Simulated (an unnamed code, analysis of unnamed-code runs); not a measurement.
## The substitutional impurity Cu_Nb in NbPO5 (P4/nmm) at charge −2

One charge state (−2) of a substitutional impurity in NbPO5 (P4/nmm), run in a cell of 56 host atoms with 1 Nb taken out and 1 Cu put in.

Program: the unnamed code. Level of theory: plane-wave PAW DFT, PBEsol; relaxation and single points of a defect supercell at fixed charge in a uniform background. Results are calculated unless marked as measured.

In doubt: warnings of the run leave room for a lower electronic state, so energies may not be the lowest and differences between runs may mislead.

### 1. Set-up

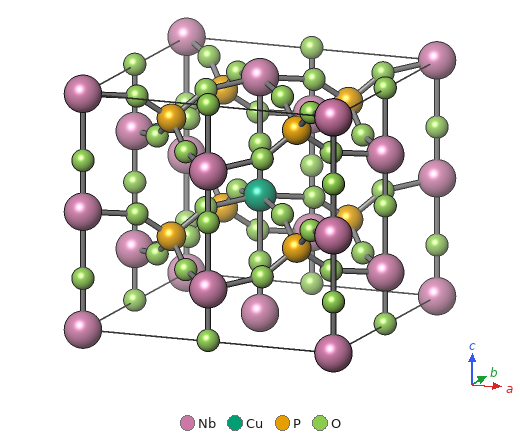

The cell as given, slightly off an axis (niobium pink, copper teal, phosphorus orange, oxygen green). Some periodic images of atoms are drawn too.

The cell holds 56 atoms: 7 Nb, 1 Cu, 8 P and 40 O. Cell: a = 9.119 Å, b = 9.119 Å, c = 8.146 Å, α = 90.0°, β = 90.0°, γ = 90.0°. It derives from NbPO5 (space group P4/nmm). Nearest the centre at fractional (0.250, 0.250, 0.389): Cu3 at 0.00 Å, O41 at 1.77 Å, O19 at 1.98 Å, O17 at 1.98 Å, O11 at 1.98 Å, O9 at 1.98 Å, O13 at 2.30 Å, P7 at 3.42 Å. The cell carries charge −2.

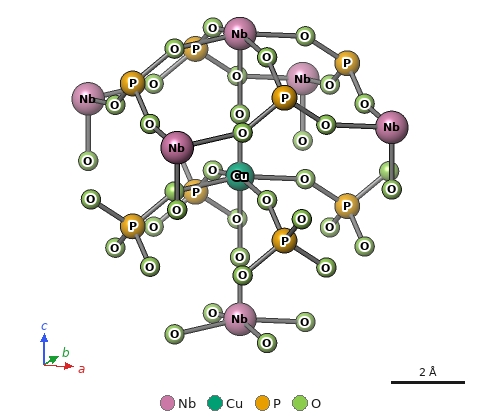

The atoms within 5 Å of the centre.

The host's dielectric constants go in as inputs: (4.22, 4.22, 4.06) for the electrons alone, (14.19, 14.19, 7.81) with the ions, from a response run on this crystal (DFPT, PBEsol) at that run's own cell.

The cell's shortest repeat is 8.1 Å.

### 2. Geometry, PBEsol

Random displacements of about 0.03 Å break the site symmetry at the start, so that the relaxation can reach a distorted minimum if there is one. Forces are taken at the zone centre alone. The cell holds 2 electrons more than the neutral one, with a uniform background that keeps it neutral on the whole.

The input, qm2.relax_smeared/input.yaml:

```yaml
crystal:
  lattice:
    - [6.44834444, 6.44834444, 0.0]
    - [-6.44834444, 6.44834444, 0.0]
    - [0.0, 0.0, 8.14607825]
  atoms:
    - { symbol: Nb, position: [0.25, 0.75, 0.11070694] }
    - { symbol: Nb, position: [0.75, 0.25, 0.11070694] }
    - { symbol: Cu, position: [0.25, 0.25, 0.38929306] }
    - { symbol: Nb, position: [0.75, 0.75, 0.38929306] }
    - { symbol: P, position: [0.0, 0.0, 0.25] }
    - { symbol: P, position: [0.5, 0.5, 0.25] }
    - { symbol: P, position: [0.0, 0.5, 0.25] }
    - { symbol: P, position: [0.5, 0.0, 0.25] }
    - { symbol: O, position: [0.40245816, 0.40245816, 0.35815232] }
    - { symbol: O, position: [0.90245816, 0.90245816, 0.35815232] }
    - { symbol: O, position: [0.09754184, 0.09754184, 0.35815232] }
    - { symbol: O, position: [0.59754184, 0.59754184, 0.35815232] }
    - { symbol: O, position: [0.25, 0.25, 0.10644941] }
    - { symbol: O, position: [0.75, 0.75, 0.10644941] }
    - { symbol: O, position: [0.25, 0.75, 0.39355059] }
    - { symbol: O, position: [0.75, 0.25, 0.39355059] }
    - { symbol: O, position: [0.09754184, 0.40245816, 0.35815232] }
    - { symbol: O, position: [0.59754184, 0.90245816, 0.35815232] }
    - { symbol: O, position: [0.40245816, 0.09754184, 0.35815232] }
    - { symbol: O, position: [0.90245816, 0.59754184, 0.35815232] }
    - { symbol: O, position: [0.09754184, 0.90245816, 0.14184768] }
    - { symbol: O, position: [0.59754184, 0.40245816, 0.14184768] }
    - { symbol: O, position: [0.40245816, 0.90245816, 0.14184768] }
    - { symbol: O, position: [0.90245816, 0.40245816, 0.14184768] }
    - { symbol: O, position: [0.09754184, 0.59754184, 0.14184768] }
    - { symbol: O, position: [0.59754184, 0.09754184, 0.14184768] }
    - { symbol: O, position: [0.40245816, 0.59754184, 0.14184768] }
    - { symbol: O, position: [0.90245816, 0.09754184, 0.14184768] }
    - { symbol: Nb, position: [0.25, 0.75, 0.61070694] }
    - { symbol: Nb, position: [0.75, 0.25, 0.61070694] }
    - { symbol: Nb, position: [0.25, 0.25, 0.88929306] }
    - { symbol: Nb, position: [0.75, 0.75, 0.88929306] }
    - { symbol: P, position: [0.0, 0.0, 0.75] }
    - { symbol: P, position: [0.5, 0.5, 0.75] }
    - { symbol: P, position: [0.0, 0.5, 0.75] }
    - { symbol: P, position: [0.5, 0.0, 0.75] }
    - { symbol: O, position: [0.40245816, 0.40245816, 0.85815232] }
    - { symbol: O, position: [0.90245816, 0.90245816, 0.85815232] }
    - { symbol: O, position: [0.09754184, 0.09754184, 0.85815232] }
    - { symbol: O, position: [0.59754184, 0.59754184, 0.85815232] }
    - { symbol: O, position: [0.25, 0.25, 0.60644941] }
    - { symbol: O, position: [0.75, 0.75, 0.60644941] }
    - { symbol: O, position: [0.25, 0.75, 0.89355059] }
    - { symbol: O, position: [0.75, 0.25, 0.89355059] }
    - { symbol: O, position: [0.09754184, 0.40245816, 0.85815232] }
    - { symbol: O, position: [0.59754184, 0.90245816, 0.85815232] }
    - { symbol: O, position: [0.40245816, 0.09754184, 0.85815232] }
    - { symbol: O, position: [0.90245816, 0.59754184, 0.85815232] }
    - { symbol: O, position: [0.09754184, 0.90245816, 0.64184768] }
    - { symbol: O, position: [0.59754184, 0.40245816, 0.64184768] }
    - { symbol: O, position: [0.40245816, 0.90245816, 0.64184768] }
    - { symbol: O, position: [0.90245816, 0.40245816, 0.64184768] }
    - { symbol: O, position: [0.09754184, 0.59754184, 0.64184768] }
    - { symbol: O, position: [0.59754184, 0.09754184, 0.64184768] }
    - { symbol: O, position: [0.40245816, 0.59754184, 0.64184768] }
    - { symbol: O, position: [0.90245816, 0.09754184, 0.64184768] }
  host:
    repeats: [1, 1, 2]
    atoms:
      - { symbol: Nb, position: [0.25, 0.75, 0.22141388] }
      - { symbol: Nb, position: [0.75, 0.25, 0.22141388] }
      # ... 26 more atoms of the perfect host
total_charge: -2
basis:
  ecutwfc: 420
  xc_grid: 2
hamiltonian:
  xc: pbesol
kpoints:
  mp_grid: { grid: [1, 1, 1] }
scf:
  occupations: { method: fermi_dirac, width: 0.01 }
  max_iter: 100
output:
  forces: true
  charged_corrections:
    epsilon: [4.22, 4.22, 4.06]
    static_epsilon: [14.19, 14.19, 7.81]
    defect_position: [0.25, 0.25, 0.389293]
relax:
  f_tol: 0.01
  max_steps: 80
  random_displacement: { amplitude: 0.03, seed: 7 }
checkpoint:
  write: "../qm2.relax_smeared.run"
  compress: false
  write_wavefunctions: true
  write_every: 100000
```

The run is started by

```sh
$ dft run input.yaml --threads 4 --pin off --max-ram 7536MiB --backend cpu --events-out ev --progress --plain --runs-dir out
```

Numbers of over 12 decimals in the logs are rounded to 6 here.

Output:

```text
[... repeated set-up lines and file paths are left out, and long positions are rounded to six places ...]
Engine: dft, x86_64-unknown-linux-gnu
Pseudopotentials: kind: paw
Pseudopotential: Nb, paw, valence charge 13, recommended cutoff 420 eV (normal), Nb.paw
Pseudopotential: Cu, paw, valence charge 19, recommended cutoff 420 eV (normal), Cu.paw
Pseudopotential: P, paw, valence charge 5, recommended cutoff 420 eV (normal), P.paw
Pseudopotential: O, paw, valence charge 6, recommended cutoff 420 eV (normal), O.paw
Functional definition: PBEsol
  exchange = pbesol_x
  correlation = pbesol_c
Crystal: 56 atoms, lattice volume = 677.447 Å³
Basis set: ecut = 420 eV, 13311 PW (Γ), exchange–correlation on 128×128×120 points (8 copies of the dense FFT grid, shifted against one another)
Bands: 252, of which v1, the nominal top of the filled ones, is band 196 counted from 1 (195 counted from 0)
Symmetry: 1 space group operations
k-points: 1
Non-local potential: Nb, projectors of the file, l = 0: 3, l = 1: 2, l = 2: 2, l = 3: 1
Non-local potential: Cu, projectors of the file, l = 0: 3, l = 1: 2, l = 2: 3, l = 3: 1
Non-local potential: P, projectors of the file, l = 0: 2, l = 1: 2, l = 2: 2
Non-local potential: O, projectors of the file, l = 0: 2, l = 1: 2, l = 2: 1
PAW form: soft (Blöchl's): semilocal exchange-correlation on the pseudo side does not see the compensation charge
PAW frozen core: Nb, regenerated for the run's functional, and the local potential with it (the file was generated under x = pbe(κ = 0.804, μ = 0.219515), c = pbe(β = 0.066725))
PAW frozen core: Cu, regenerated for the run's functional, and the local potential with it (the file was generated under x = pbe(κ = 0.804, μ = 0.219515), c = pbe(β = 0.066725))
PAW frozen core: P, regenerated for the run's functional, and the local potential with it (the file was generated under x = pbe(κ = 0.804, μ = 0.219515), c = pbe(β = 0.066725))
PAW frozen core: O, regenerated for the run's functional, and the local potential with it (the file was generated under x = pbe(κ = 0.804, μ = 0.219515), c = pbe(β = 0.066725))
PAW one-centre angular grid: Nb, 590 points (default); XC on 64 Gauss nodes
PAW one-centre angular grid: Cu, 590 points (default); XC on 64 Gauss nodes
PAW one-centre angular grid: P, 110 points (default); XC on 64 Gauss nodes
PAW one-centre angular grid: O, 110 points (default); XC on 64 Gauss nodes
Initial density: superposition of atomic densities (neutral atoms scaled as one to the charged cell's electrons: chi_scale 0, normalization atom), corrected by the library's trained network
Initial wavefunctions: pseudopotential atomic-orbital guess
Functional: x = pbesol(κ = 0.804, μ = 0.123457), c = pbesol(β = 0.046)
SCF iter   1: F=—  HF=-66423.565217 eV  |F-HF|=—  |Δ(HF+E_count)|=         —  Δρ=4.67e-2  dr2=1.14e1  ethr=1.77e-3  ⟨swp⟩=6.0  Hψ=1146  notcnv=0  defer=24
preconditioner: auto → Resta (q_TF=auto, 2.491 Å⁻¹)  ε∞=4.7  [insulator: Δε(μ)=0.281 eV  Ē_g=13.354 eV  σ=0.010 eV  W_gap=1.00  n_scr=178 (ndim 8)  ℏωp=25.8 eV  f_vac=0.082  D(μ)=0.00/eV (n_scr^D=0)  ε∞_Penn≈4.7]
SCF iter   2: F=—  HF=-66428.760430 eV  |F-HF|=—  |Δ(HF+E_count)|=    5.20e0  Δρ=7.80e-2  dr2=3.85e1  ethr=1.77e-3  ⟨swp⟩=4.0  Hψ=587  notcnv=0  defer=46  recentre
SCF iter   3: F=—  HF=-66422.467544 eV  |F-HF|=—  |Δ(HF+E_count)|=    6.29e0  Δρ=2.51e-2  dr2=2.19e0  ethr=1.77e-3  ⟨swp⟩=3.0  Hψ=503  notcnv=0  defer=44
SCF iter   4: F=—  HF=-66422.501202 eV  |F-HF|=—  |Δ(HF+E_count)|=   3.37e-2  Δρ=4.59e-2  dr2=1.21e1  ethr=5.58e-4  ⟨swp⟩=2.0  Hψ=334  notcnv=0  defer=46  recentre
SCF iter   5: F=—  HF=-66422.227395 eV  |F-HF|=—  |Δ(HF+E_count)|=   2.74e-1  Δρ=2.08e-2  dr2=9.44e-1  ethr=5.58e-4  ⟨swp⟩=2.0  Hψ=333  notcnv=0  defer=46
SCF iter   6: F=—  HF=-66422.282810 eV  |F-HF|=—  |Δ(HF+E_count)|=   5.54e-2  Δρ=2.80e-2  dr2=4.39e0  ethr=2.41e-4  ⟨swp⟩=2.0  Hψ=299  notcnv=0  defer=46  recentre
SCF iter   7: F=—  HF=-66422.090498 eV  |F-HF|=—  |Δ(HF+E_count)|=   1.92e-1  Δρ=1.86e-2  dr2=1.53e0  ethr=2.41e-4  ⟨swp⟩=2.0  Hψ=210  notcnv=0  defer=46
SCF iter   8: F=—  HF=-66422.239753 eV  |F-HF|=—  |Δ(HF+E_count)|=   1.49e-1  Δρ=4.30e-2  dr2=9.87e0  ethr=2.41e-4  ⟨swp⟩=2.0  Hψ=293  notcnv=0  defer=46  recentre
SCF iter   9: F=—  HF=-66422.041444 eV  |F-HF|=—  |Δ(HF+E_count)|=   1.98e-1  Δρ=1.10e-2  dr2=2.56e-1  ethr=2.41e-4  ⟨swp⟩=2.0  Hψ=210  notcnv=0  defer=46
SCF iter  10: F=—  HF=-66422.039837 eV  |F-HF|=—  |Δ(HF+E_count)|=   1.61e-3  Δρ=1.54e-2  dr2=1.55e0  ethr=6.53e-5  ⟨swp⟩=2.0  Hψ=214  notcnv=0  defer=46  recentre
SCF iter  11: F=—  HF=-66422.032722 eV  |F-HF|=—  |Δ(HF+E_count)|=   7.12e-3  Δρ=1.78e-2  dr2=2.35e0  ethr=6.53e-5  ⟨swp⟩=2.0  Hψ=210  notcnv=0  defer=46
SCF iter  12: F=—  HF=-66422.020821 eV  |F-HF|=—  |Δ(HF+E_count)|=   1.19e-2  Δρ=8.02e-3  dr2=1.49e-1  ethr=6.53e-5  ⟨swp⟩=1.0  Hψ=290  notcnv=0  defer=46
SCF iter  13: F=—  HF=-66422.014686 eV  |F-HF|=—  |Δ(HF+E_count)|=   6.14e-3  Δρ=6.67e-3  dr2=2.09e-1  ethr=3.80e-5  ⟨swp⟩=2.0  Hψ=227  notcnv=0  defer=46
SCF iter  14: F=—  HF=-66422.017209 eV  |F-HF|=—  |Δ(HF+E_count)|=   2.52e-3  Δρ=1.08e-2  dr2=7.92e-1  ethr=3.80e-5  ⟨swp⟩=1.0  Hψ=206  notcnv=0  defer=46  recentre
SCF iter  15: F=—  HF=-66422.009121 eV  |F-HF|=—  |Δ(HF+E_count)|=   8.09e-3  Δρ=3.10e-3  dr2=6.09e-2  ethr=3.80e-5  ⟨swp⟩=1.0  Hψ=206  notcnv=0  defer=46
SCF iter  16: F=—  HF=-66422.014636 eV  |F-HF|=—  |Δ(HF+E_count)|=   5.52e-3  Δρ=1.36e-2  dr2=9.38e-1  ethr=1.55e-5  ⟨swp⟩=2.0  Hψ=250  notcnv=0  defer=46  recentre
SCF iter  17: F=—  HF=-66422.009041 eV  |F-HF|=—  |Δ(HF+E_count)|=   5.59e-3  Δρ=3.57e-3  dr2=8.55e-2  ethr=1.55e-5  ⟨swp⟩=2.0  Hψ=208  notcnv=0  defer=46
SCF iter  18: F=—  HF=-66422.008774 eV  |F-HF|=—  |Δ(HF+E_count)|=   2.67e-4  Δρ=2.87e-3  dr2=5.12e-2  ethr=1.55e-5  ⟨swp⟩=1.0  Hψ=206  notcnv=0  defer=46
SCF iter  19: F=—  HF=-66422.008313 eV  |F-HF|=—  |Δ(HF+E_count)|=   4.61e-4  Δρ=1.36e-3  dr2=8.07e-3  ethr=1.31e-5  ⟨swp⟩=1.0  Hψ=206  notcnv=0  defer=46
SCF iter  20: F=—  HF=-66422.008159 eV  |F-HF|=—  |Δ(HF+E_count)|=   1.54e-4  Δρ=1.29e-3  dr2=7.85e-3  ethr=2.06e-6  ⟨swp⟩=2.0  Hψ=245  notcnv=0  defer=46
SCF iter  21: F=—  HF=-66422.008075 eV  |F-HF|=—  |Δ(HF+E_count)|=   8.41e-5  Δρ=8.10e-4  dr2=4.42e-3  ethr=2.00e-6  ⟨swp⟩=1.0  Hψ=206  notcnv=0  defer=46
SCF iter  22: F=—  HF=-66422.007889 eV  |F-HF|=—  |Δ(HF+E_count)|=   1.85e-4  Δρ=6.71e-4  dr2=3.88e-3  ethr=1.13e-6  ⟨swp⟩=2.0  Hψ=207  notcnv=0  defer=46
SCF iter  23: F=—  HF=-66422.007905 eV  |F-HF|=—  |Δ(HF+E_count)|=   1.52e-5  Δρ=1.13e-3  dr2=1.05e-2  ethr=9.90e-7  ⟨swp⟩=2.0  Hψ=207  notcnv=0  defer=46  recentre
[...]
relax step  11: F+E_penalty+E_count = -66424.39653549 eV  Δ(F+E_penalty+E_count) = -1.541e-2 eV  max|allowed force component| = 8.894e-2 eV/Å  Δτ_max = 0.0584 Å  (18 SCF iters, accepted)
relax step  12: F+E_penalty+E_count = -66424.39748239 eV  Δ(F+E_penalty+E_count) = -9.469e-4 eV  max|allowed force component| = 3.240e-2 eV/Å  Δτ_max = 0.0110 Å  (13 SCF iters, dr2 threshold 4.94e-7 eV, accepted)
relax step  13: F+E_penalty+E_count = -66424.39808330 eV  Δ(F+E_penalty+E_count) = -6.009e-4 eV  max|allowed force component| = 2.180e-2 eV/Å  Δτ_max = 0.0208 Å  (51 SCF iters, accepted)
SCF iter   1: F=—  HF=-66424.396864 eV  |F-HF|=—  |Δ(HF+E_count)|=         —  Δρ=2.63e-4  dr2=2.79e-4  ethr=4.16e-7  ⟨swp⟩=4.0  Hψ=602  notcnv=0  defer=48
SCF iter   2: F=—  HF=-66424.397511 eV  |F-HF|=—  |Δ(HF+E_count)|=   6.47e-4  Δρ=2.93e-3  dr2=4.18e-2  ethr=7.12e-8  ⟨swp⟩=2.0  Hψ=493  notcnv=0  defer=48  recentre
[...]
SCF iter  23: F=—  HF=-66424.398180 eV  |F-HF|=—  |Δ(HF+E_count)|=   4.77e-9  Δρ=1.94e-5  dr2=1.95e-6  ethr=1.95e-10  ⟨swp⟩=1.0  Hψ=204  notcnv=0  defer=48  recentre
[...]
SCF iter  25: F=—  HF=-66424.398180 eV  |F-HF|=—  |Δ(HF+E_count)|=   7.03e-9  Δρ=1.20e-5  dr2=7.91e-7  ethr=1.95e-10  ⟨swp⟩=1.0  Hψ=204  notcnv=0  defer=48
SCF iter  26: F=—  HF=-66424.398180 eV  |F-HF|=—  |Δ(HF+E_count)|=   4.51e-9  Δρ=1.06e-5  dr2=6.28e-7  ethr=1.95e-10  ⟨swp⟩=1.0  Hψ=204  notcnv=0  defer=48
SCF iter  27: F=—  HF=-66424.398180 eV  |F-HF|=—  |Δ(HF+E_count)|=   3.27e-9  Δρ=9.33e-6  dr2=4.94e-7  ethr=1.60e-10  ⟨swp⟩=1.0  Hψ=204  notcnv=0  defer=48
SCF iter  28: F=—  HF=-66424.398180 eV  |F-HF|=—  |Δ(HF+E_count)|=   3.10e-9  Δρ=8.90e-6  dr2=4.55e-7  ethr=1.26e-10  ⟨swp⟩=2.0  Hψ=231  notcnv=0  defer=48
SCF iter  29: F=—  HF=-66424.398180 eV  |F-HF|=—  |Δ(HF+E_count)|=   6.14e-9  Δρ=7.43e-6  dr2=3.30e-7  ethr=1.16e-10  ⟨swp⟩=2.0  Hψ=246  notcnv=0  defer=48
SCF iter  30: F=—  HF=-66424.398180 eV  |F-HF|=—  |Δ(HF+E_count)|=  9.46e-10  Δρ=7.45e-6  dr2=3.28e-7  ethr=8.43e-11  ⟨swp⟩=2.0  Hψ=205  notcnv=0  defer=48
SCF iter  31: F=—  HF=-66424.398180 eV  |F-HF|=—  |Δ(HF+E_count)|=  3.64e-10  Δρ=5.94e-6  dr2=2.32e-7  ethr=8.36e-11  ⟨swp⟩=1.0  Hψ=204  notcnv=0  defer=48
SCF iter  32: F=—  HF=-66424.398180 eV  |F-HF|=—  |Δ(HF+E_count)|=  1.46e-11  Δρ=8.93e-6  dr2=3.91e-7  ethr=5.91e-11  ⟨swp⟩=1.0  Hψ=204  notcnv=0  defer=48
SCF iter  33: F=—  HF=-66424.398180 eV  |F-HF|=—  |Δ(HF+E_count)|=   6.04e-9  Δρ=8.61e-6  dr2=3.87e-7  ethr=5.91e-11  ⟨swp⟩=1.0  Hψ=204  notcnv=0  defer=48
SCF iter  34: F=—  HF=-66424.398180 eV  |F-HF|=—  |Δ(HF+E_count)|=   6.32e-9  Δρ=4.85e-6  dr2=1.61e-7  ethr=5.91e-11  ⟨swp⟩=1.0  Hψ=204  notcnv=0  defer=48
SCF iter  35: F=—  HF=-66424.398180 eV  |F-HF|=—  |Δ(HF+E_count)|=   1.62e-9  Δρ=5.22e-6  dr2=1.72e-7  ethr=4.12e-11  ⟨swp⟩=2.0  Hψ=205  notcnv=0  defer=48
SCF iter  36: F=—  HF=-66424.398180 eV  |F-HF|=—  |Δ(HF+E_count)|=   1.73e-9  Δρ=3.76e-6  dr2=1.21e-7  ethr=4.12e-11  ⟨swp⟩=2.0  Hψ=244  notcnv=0  defer=48
SCF iter  37: F=—  HF=-66424.398180 eV  |F-HF|=—  |Δ(HF+E_count)|=   1.28e-9  Δρ=3.66e-6  dr2=1.12e-7  ethr=2.55e-11  ⟨swp⟩=4.0  Hψ=577  notcnv=0
SCF iter  38: F=-66424.398179 eV  HF=-66424.398180 eV  |F-HF|=9.11e-8  |Δ(HF+E_count)|=   3.14e-9  Δρ=3.65e-6  dr2=9.71e-8  ethr=2.55e-11  ⟨swp⟩=2.0  Hψ=628  notcnv=0
SCF 14 converged in 38 iterations: F = -66424.398179 eV  dr2 = 9.71e-8
relax step  14: F+E_penalty+E_count = -66424.39817950 eV  Δ(F+E_penalty+E_count) = -9.620e-5 eV  max|allowed force component| = 8.751e-3 eV/Å  Δτ_max = 0.0053 Å  (38 SCF iters, accepted)
NSCF: frozen V_eff on 1 k-points
the band table was solved once a step of the walk had ended and its energy, with any forces and stress, was formed, with the checks that follow a solve (1108 applications of the Hamiltonian). They found nothing against the state; [...]
SCF converged after 38 iterations
Free energy (F): -66424.398179 eV
Harris-Foulkes:  -66424.398180 eV  (|F-HF|=9.11e-8)
Internal energy: -66424.370467 eV  (E = F + TS)
E sigma→0 (E₀):  -66424.384323 eV
Entropy (-TS):   -0.027712 eV (-0.495 meV/atom)
Fermi energy:    6.283733 eV
--- Per-component energies (eV) ---
  E_band       = -2804.278087
  E_kinetic    = 10751.756041
  E_local      = -30974.375366  (includes V_loc(G=0)·N_el)
  E_nonlocal   = 3389.342203
  E_hartree    = 11288.433716
  E_xc         = -4733.373322
  E_vxc        = -5853.319843  (∫ρ·V_xc dr)
  E_paw        = -33277.859843  (= ΣΔE_a)
  E_vpaw       = -2694.671805  (= ΣTr[D̂ρ^β])
  E_aug_tail   = 0.099568  (compensation charges beyond the density's cutoff)
  E_ewald      = -22871.700914
  E_core_change = 3.307450  (= ΣΔE_core)
  E_smearing   = -0.027712  (= −TS)
  E_closure    = 0.000000  (closes the sum)
  E_deformation_potential = -27.949242  (in the stress; not in F)
  Σ components = -66424.398179   (vs F -66424.398179, Δ=0.00e0)
--- Forces (eV/Å), atoms counted from 1 ---
  atom   1  Nb    -0.00002600     0.00062070    -0.00057695
  atom   2  Nb    -0.00550074     0.00355452    -0.00050232
  atom   3  Cu     0.00032289     0.00249290     0.00328530
  [... 1 atom left out ...]
  atom   5  P     -0.00315385    -0.00179993    -0.00875079
  atom   6  P     -0.00247743     0.00241573     0.00019154
  atom   7  P     -0.00140449     0.00444691    -0.00425905
  [... 1 atom left out ...]
  atom   9  O      0.00068299    -0.00188200    -0.00268818
  [... 1 atom left out ...]
  atom  11  O      0.00028321     0.00100674     0.00261862
  [... 1 atom left out ...]
  atom  13  O     -0.00108046    -0.00028692     0.00262433
  [... 3 atoms left out ...]
  atom  17  O      0.00067251    -0.00076595    -0.00078881
  [... 1 atom left out ...]
  atom  19  O     -0.00255379    -0.00131367     0.00121089
  [... 21 atoms left out ...]
  atom  41  O      0.00114834     0.00001556    -0.00619821
  [... 15 atoms left out ...]
  max |Σ_I F_I| component: 3.61e-5 eV/Å
--- Charged-cell corrections in eV (Makov–Payne, q = -2.000 e, ε = [14.190, 14.190, 7.810]) ---
  F (periodic)     = -66424.398179  (uncorrected; the corrections below are reported, never added to it)
  E_corr1          = +0.790492  (monopole, q²α_M/2ε̄L, of the cell on which ε is isotropic)
  F Makov-Payne    = -66423.607687  (F + E_corr1; no measured alignment; for a localised charge, not one spread in a band: unchecked)
  no potential alignment in this run, which stands beside a crystal: run the host's input off dft write-host-input, and read the two finished runs by dft place-levels (neither reads a slab, a wire or a sheet, whose cell leaves a vacuum)
--- Band table (eV) ---
  k-point 0: bands = ["-105.9399", "-63.4774", "-63.4770", "-63.3688", [... 244 left out ...] "15.6271", "15.7625", "15.7644", "15.9369"]
--- Relaxed structure (14 steps of the walk, 13 accepted, 0 SCFs on fresh bases) ---
  F+E_penalty+E_count = -66424.39817950 eV   max|allowed force component| = 8.751e-3 eV/Å
  atoms:
    - { symbol: Nb, position: [0.249790, 0.749072, 0.109780] }
    - { symbol: Nb, position: [0.749790, 0.249093, 0.109774] }
    - { symbol: Cu, position: [0.249735, 0.248974, 0.323398] }
    [... 1 atom left out ...]
    - { symbol: P, position: [0.003643, 0.002924, 0.253031] }
    - { symbol: P, position: [0.495545, 0.494826, 0.252870] }
    - { symbol: P, position: [0.003905, 0.494926, 0.252905] }
    [... 1 atom left out ...]
    - { symbol: O, position: [0.401080, 0.400200, 0.362391] }
    [... 1 atom left out ...]
    - { symbol: O, position: [0.098407, 0.097911, 0.361719] }
    [... 1 atom left out ...]
    - { symbol: O, position: [0.249850, 0.249233, 0.095350] }
    [... 3 atoms left out ...]
    - { symbol: O, position: [0.098639, 0.400407, 0.362215] }
    [... 1 atom left out ...]
    - { symbol: O, position: [0.400936, 0.097707, 0.361838] }
    [... 21 atoms left out ...]
    - { symbol: O, position: [0.247787, 0.242458, 0.643183] }
    [... 15 atoms left out ...]
```

The job ended after 1.8 min (4 threads of Intel Xeon Platinum 8488C (Sapphire Rapids), shared host; peak memory 1.1 GiB; 6.5 min of CPU time).

(Part 1 of 2 ends here.)

[Logs are printed without paths, hosts, clocks, repeated set-up lines and the standing remarks that a program may print on its own settings, such as how far it seeks lower states.]

[Hosts, paths, dates, database ids (printed as entryN), source tags and the programs' standing remarks are cut or masked in the printed files.]

[A defect's name tells the site on which it was built; relaxed atoms can leave that site.]

[For some hosts the program warned that the k-mesh of the response run may be too coarse for force constants and the static dielectric constant; such warnings are not shown here.]
